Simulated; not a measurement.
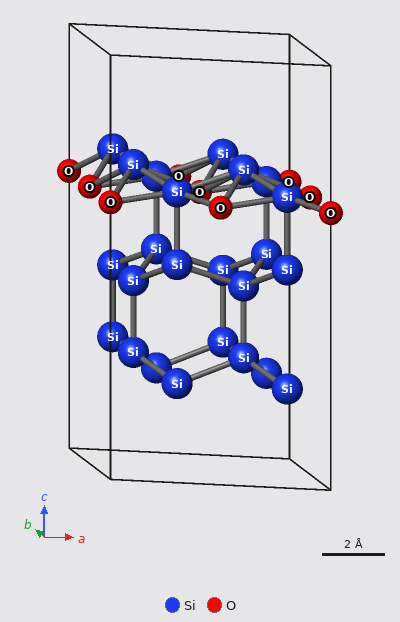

**Figure 1.** The starting structure (ball-and-stick view of the 2 × 2 repeat of the cell, with the vacuum cut short, seen slightly off an axis). An atom can appear more than once, as a periodic image. Near neighbours in the periodic cell (some may lie outside the picture): Si has 3 Si at 2.35 Å; Si has 4 Si at 2.34 to 2.39 Å; Si has 3 O at 2.23 Å and 4 Si at 2.31 to 2.39 Å; Si has 3 O at 2.41 Å and 3 Si at 2.31 Å; O has 6 Si at 2.23 to 2.41 Å.

## Geometry relaxation, with input and output: Si6O (part 1 of 3)

Si6O (slab, 7 atoms in the cell), computed with DFT PBEsol, scalar-relativistic, plane waves, PAW, spin-polarised.

The structure derives from a Materials Project entry. The input holds or restrains some coordinates. Forces given for the steps count only the free coordinates. It belongs to a series of runs on one base structure; here: O put at a hollow Si-Si site.

The program's output
```
Engine: dft, x86_64-unknown-linux-gnu
Pseudopotentials: kind: paw
Pseudopotential: Si, paw, valence charge 4, recommended cutoff 420 eV (normal), Si.paw
Pseudopotential: O, paw, valence charge 6, recommended cutoff 420 eV (normal), O.paw
Functional definition: PBEsol
  exchange = pbesol_x
  correlation = pbesol_c
Crystal: 7 atoms, lattice volume = 330.948 Å³
Basis set: ecut = 420 eV, 6459 PW (Γ), exchange–correlation on 54×54×360 points (8 copies of the dense FFT grid, shifted against one another)
Bands: 23, of which v1, the nominal top of the filled ones, is band 15 counted from 1 (14 counted from 0)
Symmetry: 6 space group operations
k-points: 12 of 81 (time reversal used)
Non-local potential: Si, projectors of the file, l = 0: 2, l = 1: 2, l = 2: 2
Non-local potential: O, projectors of the file, l = 0: 2, l = 1: 2, l = 2: 1
PAW form: soft (Blöchl's): semilocal exchange-correlation on the pseudo side does not see the compensation charge
PAW frozen core: Si, regenerated for the run's functional, and the local potential with it (the file was generated under x = pbe(κ = 0.804, μ = 0.2195149727645171), c = pbe(β = 0.06672455060314922))
PAW frozen core: O, regenerated for the run's functional, and the local potential with it (the file was generated under x = pbe(κ = 0.804, μ = 0.2195149727645171), c = pbe(β = 0.06672455060314922))
PAW one-centre angular grid: Si, 110 points (default); XC on 64 Gauss nodes
PAW one-centre angular grid: O, 110 points (default); XC on 64 Gauss nodes
Initial density: superposition of atomic densities (neutral atoms: chi_scale 0, normalization atom)
Starting moments: Σ|m| = 2 μB on 1 of 7 sites
Initial wavefunctions: pseudopotential atomic-orbital guess
Functional: x = pbesol(κ = 0.804, μ = 0.12345679012345678), c = pbesol(β = 0.046)
SCF iter   1: F=—  HF=-4285.518678 eV  |F-HF|=—  |Δ(HF+E_count)|=         —  Δρ=4.44e-2 (↑1.80e-2 ↓4.44e-2)  dr2=2.02e1  dr2_m=1.93e0  M=0.358 μB ∫|m|=0.721 μB  β_m=0.30  ethr=3.10e-3  p=0.000 e·Å  D=2.67e-7 V/Å  ΔV_dip=-0.00 eV  dr2_dipole=3.51e0  V_vac-E_F(+/−)=6.61/6.61 eV  ⟨swp⟩=11.3  Hψ=4206  notcnv=0  defer=3
efield: sawtooth ramp at fractional position 0.9392 (placed from the atoms, in the widest stretch of the axis that holds none; the zero of the levels goes with the place), width 0.0400; the density the first Hamiltonian is built on has a dipole p = 0.000 e·Å; the dipole correction subtracts the counter field D = 2.67e-7 V/Å, which shifts the + side's vacuum level by -0.00 eV against the − side's; the planar-averaged density in the ramp window peaks in size at 8.1e-7 e/Å³
preconditioner: auto → none  [insulator: Δε(μ)=0.077 eV  Ē_g=8.140 eV  σ=0.050 eV  W_gap=0.71  n_scr=14 (ndim 8)  ℏωp=10.8 eV  f_vac=0.559  D(μ)=3.28/eV (n_scr^D=10)  ε∞_Penn≈2.8]
SCF iter   2: F=—  HF=-4351.117503 eV  |F-HF|=—  |Δ(HF+E_count)|=    6.56e1  Δρ=1.09e-1 (↑1.09e-1 ↓6.64e-2)  dr2=2.83e3  dr2_m=1.92e0  M=0.186 μB ∫|m|=0.233 μB  β_m=0.30  ethr=3.10e-3  p=-1.075 e·Å  D=-5.88e-1 V/Å  ΔV_dip=15.35 eV  dr2_dipole=1.73e3  V_vac-E_F(+/−)=12.11/-3.24 eV  ⟨swp⟩=17.8  Hψ=6383  notcnv=0  defer=58  κ⁻¹=1.0e0(r=1)
preconditioner: auto → LDOS  [metal: Δε(μ)=0.043 eV  Ē_g=8.175 eV  σ=0.050 eV  W_gap=0.46  n_scr=14 (ndim 8)  ℏωp=11.1 eV  f_vac=0.567  D(μ)=5.28/eV (n_scr^D=14)]
spin=Collinear: LDOS preconditioning applied to the charge; magnetization (m = ρ↑ − ρ↓) channel mixes plain (no charge-response kernel on spin).
SCF iter   3: F=—  HF=-4284.898192 eV  |F-HF|=—  |Δ(HF+E_count)|=    6.62e1  Δρ=2.23e-2 (↑1.13e-2 ↓2.23e-2)  dr2=3.06e0  dr2_m=5.61e-1  M=0.284 μB ∫|m|=0.468 μB  β_m=0.30  ethr=3.10e-3  p=0.033 e·Å  D=1.83e-2 V/Å  ΔV_dip=-0.48 eV  dr2_dipole=2.66e-1  V_vac-E_F(+/−)=5.76/6.25 eV  ⟨swp⟩=9.5  Hψ=4048  notcnv=0  defer=47  κ⁻¹=1.2e-4(r=2)
SCF iter   4: F=—  HF=-4284.637068 eV  |F-HF|=—  |Δ(HF+E_count)|=   2.61e-1  Δρ=1.52e-2 (↑8.26e-3 ↓1.52e-2)  dr2=1.03e0  dr2_m=3.21e-1  M=0.233 μB ∫|m|=0.421 μB  β_m=0.30  ethr=3.10e-3  p=0.021 e·Å  D=1.12e-2 V/Å  ΔV_dip=-0.29 eV  dr2_dipole=5.90e-2  V_vac-E_F(+/−)=4.85/5.15 eV  ⟨swp⟩=3.9  Hψ=997  notcnv=0  defer=47  κ⁻¹=9.2e-5(r=3)
SCF iter   5: F=—  HF=-4284.565681 eV  |F-HF|=—  |Δ(HF+E_count)|=   7.14e-2  Δρ=8.68e-3 (↑8.68e-3 ↓7.79e-3)  dr2=2.86e-1  dr2_m=1.85e-1  M=0.237 μB ∫|m|=0.378 μB  β_m=0.30  ethr=3.10e-3  p=0.049 e·Å  D=2.70e-2 V/Å  ΔV_dip=-0.71 eV  dr2_dipole=4.15e-2  V_vac-E_F(+/−)=4.23/4.94 eV  ⟨swp⟩=3.1  Hψ=787  notcnv=0  defer=47  κ⁻¹=3.4e-6(r=4)
SCF iter   6: F=—  HF=-4284.600875 eV  |F-HF|=—  |Δ(HF+E_count)|=   3.52e-2  Δρ=7.86e-3 (↑5.03e-3 ↓7.86e-3)  dr2=2.77e-1  dr2_m=1.23e-1  M=0.179 μB ∫|m|=0.314 μB  β_m=0.30  ethr=9.54e-4  p=0.070 e·Å  D=3.83e-2 V/Å  ΔV_dip=-1.00 eV  dr2_dipole=9.77e-2  V_vac-E_F(+/−)=4.33/5.33 eV  ⟨swp⟩=3.7  Hψ=907  notcnv=0  defer=52  κ⁻¹=6.4e-7(r=5)
SCF iter   7: F=—  HF=-4284.617122 eV  |F-HF|=—  |Δ(HF+E_count)|=   1.62e-2  Δρ=5.25e-3 (↑5.25e-3 ↓5.14e-3)  dr2=3.01e-2  dr2_m=8.04e-2  M=0.122 μB ∫|m|=0.271 μB  β_m=0.42  ethr=9.25e-4  p=0.078 e·Å  D=4.27e-2 V/Å  ΔV_dip=-1.11 eV  dr2_dipole=1.96e-3  V_vac-E_F(+/−)=4.24/5.35 eV  ⟨swp⟩=1.7  Hψ=593  notcnv=0  defer=45
Mixer restart at iter 7: flushing history
spin-set hold released at iteration 7 (site moments contracting): the magnetisation degrees of freedom join the quasi-Newton model from the next iteration; the mixer history was flushed
SCF iter   8: F=—  HF=-4284.637640 eV  |F-HF|=—  |Δ(HF+E_count)|=   2.05e-2  Δρ=3.88e-3 (↑3.88e-3 ↓3.77e-3)  dr2=1.97e-2  dr2_m=4.34e-2  M=0.073 μB ∫|m|=0.231 μB  β_m=0.65  ethr=1.00e-4  p=0.071 e·Å  D=3.89e-2 V/Å  ΔV_dip=-1.01 eV  dr2_dipole=1.18e-3  V_vac-E_F(+/−)=4.25/5.27 eV  ⟨swp⟩=2.2  Hψ=794  notcnv=0  defer=46
density mixer auto → msr1: a metal under ldos (density of states about μ 1.00 of a free-electron gas's, 14 screened modes)
SCF iter   9: F=—  HF=-4284.664569 eV  |F-HF|=—  |Δ(HF+E_count)|=   2.69e-2  Δρ=4.52e-4 (↑3.43e-4 ↓4.52e-4)  dr2=3.88e-3  dr2_m=3.47e-4  M=-0.108 μB ∫|m|=0.137 μB  β_m=0.82  ethr=6.55e-5  p=0.047 e·Å  D=2.58e-2 V/Å  ΔV_dip=-0.67 eV  dr2_dipole=4.68e-4  V_vac-E_F(+/−)=4.30/4.97 eV  ⟨swp⟩=2.3  Hψ=1060  notcnv=0  defer=45
SCF iter  10: F=—  HF=-4284.666510 eV  |F-HF|=—  |Δ(HF+E_count)|=   1.94e-3  Δρ=3.78e-4 (↑2.85e-4 ↓3.78e-4)  dr2=4.61e-4  dr2_m=3.15e-4  M=-0.188 μB ∫|m|=0.192 μB  β_m=0.91  ethr=1.29e-5  p=0.042 e·Å  D=2.32e-2 V/Å  ΔV_dip=-0.61 eV  dr2_dipole=1.16e-5  V_vac-E_F(+/−)=4.31/4.92 eV  ⟨swp⟩=2.3  Hψ=910  notcnv=0  defer=45
SCF iter  11: F=—  HF=-4284.669270 eV  |F-HF|=—  |Δ(HF+E_count)|=   2.76e-3  Δρ=6.11e-4 (↑5.83e-4 ↓6.11e-4)  dr2=8.16e-5  dr2_m=1.08e-3  M=-0.324 μB ∫|m|=0.326 μB  β_m=0.91  ethr=1.54e-6  p=0.039 e·Å  D=2.13e-2 V/Å  ΔV_dip=-0.56 eV  dr2_dipole=3.87e-5  V_vac-E_F(+/−)=4.32/4.88 eV  ⟨swp⟩=2.7  Hψ=901  notcnv=0  defer=45
SCF iter  12: F=-4284.703514 eV  HF=-4284.701181 eV  |F-HF|=2.33e-3  |Δ(HF+E_count)|=   3.19e-2  Δρ=1.04e-3 (↑1.04e-3 ↓9.32e-4)  dr2=4.36e-3  dr2_m=2.82e-3  M=-0.724 μB ∫|m|=0.733 μB  β_m=0.89  ethr=2.72e-7  p=0.035 e·Å  D=1.90e-2 V/Å  ΔV_dip=-0.50 eV  dr2_dipole=1.11e-3  V_vac-E_F(+/−)=4.37/4.86 eV  ⟨swp⟩=5.8  Hψ=1954  notcnv=0  defer=47  recentre
SCF iter  13: F=-4284.707532 eV  HF=-4284.701167 eV  |F-HF|=6.37e-3  |Δ(HF+E_count)|=   1.32e-5  Δρ=9.59e-4 (↑9.59e-4 ↓9.57e-4)  dr2=6.35e-4  dr2_m=2.77e-3  M=-0.709 μB ∫|m|=0.720 μB  β_m=0.55  ethr=2.72e-7  p=0.038 e·Å  D=2.10e-2 V/Å  ΔV_dip=-0.55 eV  dr2_dipole=1.90e-4  V_vac-E_F(+/−)=4.35/4.90 eV  ⟨swp⟩=3.7  Hψ=1319  notcnv=0  defer=45
SCF iter  14: F=-4284.714790 eV  HF=-4284.715040 eV  |F-HF|=2.51e-4  |Δ(HF+E_count)|=   1.39e-2  Δρ=2.48e-4 (↑2.48e-4 ↓2.47e-4)  dr2=6.54e-4  dr2_m=1.62e-4  M=-0.817 μB ∫|m|=0.844 μB  β_m=0.74  ethr=2.72e-7  p=0.040 e·Å  D=2.17e-2 V/Å  ΔV_dip=-0.57 eV  dr2_dipole=6.30e-5  V_vac-E_F(+/−)=4.31/4.88 eV  ⟨swp⟩=5.8  Hψ=2113  notcnv=0  defer=46
SCF iter  15: F=-4284.705672 eV  HF=-4284.693384 eV  |F-HF|=1.23e-2  |Δ(HF+E_count)|=   2.17e-2  Δρ=1.35e-3 (↑1.25e-3 ↓1.35e-3)  dr2=2.01e-3  dr2_m=5.07e-3  M=-0.919 μB ∫|m|=0.954 μB  β_m=0.74  ethr=2.72e-7  p=0.039 e·Å  D=2.13e-2 V/Å  ΔV_dip=-0.56 eV  dr2_dipole=2.80e-4  V_vac-E_F(+/−)=4.29/4.84 eV  ⟨swp⟩=5.3  Hψ=2057  notcnv=0  defer=45  recentre
SCF iter  16: F=-4284.714717 eV  HF=-4284.713880 eV  |F-HF|=8.37e-4  |Δ(HF+E_count)|=   2.05e-2  Δρ=3.60e-4 (↑3.24e-4 ↓3.60e-4)  dr2=9.83e-5  dr2_m=3.50e-4  M=-0.774 μB ∫|m|=0.794 μB  β_m=0.84  ethr=2.72e-7  p=0.038 e·Å  D=2.07e-2 V/Å  ΔV_dip=-0.54 eV  dr2_dipole=1.91e-5  V_vac-E_F(+/−)=4.33/4.87 eV  ⟨swp⟩=5.5  Hψ=2170  notcnv=0  defer=45
SCF iter  17: F=-4284.715294 eV  HF=-4284.715042 eV  |F-HF|=2.53e-4  |Δ(HF+E_count)|=   1.16e-3  Δρ=1.84e-4 (↑1.80e-4 ↓1.84e-4)  dr2=2.06e-5  dr2_m=9.87e-5  M=-0.784 μB ∫|m|=0.807 μB  β_m=0.75  ethr=7.50e-8  p=0.037 e·Å  D=2.05e-2 V/Å  ΔV_dip=-0.53 eV  dr2_dipole=1.32e-6  V_vac-E_F(+/−)=4.32/4.85 eV  ⟨swp⟩=27.8  Hψ=8263  notcnv=0
SCF iter  18: F=-4284.715475 eV  HF=-4284.715440 eV  |F-HF|=3.48e-5  |Δ(HF+E_count)|=   3.99e-4  Δρ=6.76e-5 (↑6.38e-5 ↓6.76e-5)  dr2=1.28e-6  dr2_m=1.30e-5  M=-0.793 μB ∫|m|=0.818 μB  β_m=0.87  ethr=6.85e-8  p=0.037 e·Å  D=2.04e-2 V/Å  ΔV_dip=-0.53 eV  dr2_dipole=1.15e-7  V_vac-E_F(+/−)=4.32/4.85 eV  ⟨swp⟩=19.2  Hψ=6597  notcnv=0
SCF iter  19: F=-4284.715407 eV  HF=-4284.715327 eV  |F-HF|=8.01e-5  |Δ(HF+E_count)|=   1.13e-4  Δρ=1.16e-4 (↑1.10e-4 ↓1.16e-4)  dr2=2.36e-5  dr2_m=3.80e-5  M=-0.809 μB ∫|m|=0.835 μB  β_m=0.87  ethr=4.26e-9  p=0.037 e·Å  D=2.03e-2 V/Å  ΔV_dip=-0.53 eV  dr2_dipole=1.59e-6  V_vac-E_F(+/−)=4.31/4.84 eV  ⟨swp⟩=20.0  Hψ=6814  notcnv=0
SCF iter  20: F=-4284.715446 eV  HF=-4284.715402 eV  |F-HF|=4.39e-5  |Δ(HF+E_count)|=   7.55e-5  Δρ=8.65e-5 (↑8.33e-5 ↓8.65e-5)  dr2=1.38e-5  dr2_m=2.15e-5  M=-0.806 μB ∫|m|=0.833 μB  β_m=0.77  ethr=4.26e-9  p=0.037 e·Å  D=2.03e-2 V/Å  ΔV_dip=-0.53 eV  dr2_dipole=1.55e-6  V_vac-E_F(+/−)=4.31/4.84 eV  ⟨swp⟩=11.6  Hψ=5142  notcnv=0
SCF iter  21: F=-4284.715497 eV  HF=-4284.715499 eV  |F-HF|=2.36e-6  |Δ(HF+E_count)|=   9.68e-5  Δρ=1.58e-5 (↑1.07e-5 ↓1.58e-5)  dr2=2.39e-6  dr2_m=5.05e-7  M=-0.798 μB ∫|m|=0.824 μB  β_m=0.88  ethr=4.26e-9  p=0.037 e·Å  D=2.02e-2 V/Å  ΔV_dip=-0.53 eV  dr2_dipole=1.01e-6  V_vac-E_F(+/−)=4.31/4.84 eV  ⟨swp⟩=18.1  Hψ=6326  notcnv=0
SCF iter  22: F=-4284.715498 eV  HF=-4284.715500 eV  |F-HF|=1.71e-6  |Δ(HF+E_count)|=   5.65e-7  Δρ=1.07e-5 (↑7.56e-6 ↓1.07e-5)  dr2=1.56e-6  dr2_m=2.42e-7  M=-0.798 μB ∫|m|=0.824 μB  β_m=0.94  ethr=4.26e-9  p=0.037 e·Å  D=2.02e-2 V/Å  ΔV_dip=-0.53 eV  dr2_dipole=6.67e-7  V_vac-E_F(+/−)=4.31/4.84 eV  ⟨swp⟩=11.6  Hψ=4077  notcnv=0
SCF iter  23: F=-4284.715500 eV  HF=-4284.715500 eV  |F-HF|=8.80e-9  |Δ(HF+E_count)|=   5.85e-7  Δρ=3.28e-6 (↑3.28e-6 ↓2.30e-6)  dr2=4.57e-8  dr2_m=1.99e-8  M=-0.797 μB ∫|m|=0.824 μB  ethr=4.26e-9  p=0.037 e·Å  D=2.03e-2 V/Å  ΔV_dip=-0.53 eV  dr2_dipole=7.39e-10  V_vac-E_F(+/−)=4.31/4.84 eV  ⟨swp⟩=12.9  Hψ=4748  notcnv=0
at 3 of the mixer's solves, the last at iteration 13, it left a direction of its history that read negative out of its fit and stepped the other way along it
SCF 1 converged in 23 iterations: F = -4284.715500 eV  dr2 = 4.57e-8
  greatest PAW one-centre occupation: 0.883 electrons in one spin orbital (limit 2), on the O atom at site 6 (counted from 0), in its partial waves of l = 0
relax step   1: F+E_penalty+E_count = -4284.71550039 eV  Δ(F+E_penalty+E_count) = +0.000e0 eV  max|allowed force component| = 5.573e-1 eV/Å  Δτ_max = 0.0000 Å  (23 SCF iters, dr2 threshold 2.25e-5 eV, accepted)
Initial density: handed on by an earlier stage of this run
Starting moments: Σ|m| = 2 μB on 1 of 7 sites; this step starts from the density that it was given
Initial wavefunctions: those handed on with the density
iter 1 solved again at ethr=6.42e-5 eV; its pass at ethr=3.10e-3 eV (dr2=1.93e-2 eV) is discarded
```

Time and hardware: the PBEsol relaxation behind this (7 atoms in its input) took 4 min of wall time on one thread of Intel Xeon Platinum 8375C (Ice Lake), with a peak memory of 0.62 GiB. Launch command: `dft run input.yaml --threads 1 --pin off --max-ram 2560MiB --backend cpu --events-out ev --progress --plain --runs-dir out`. The host was shared, and the program was a development build.
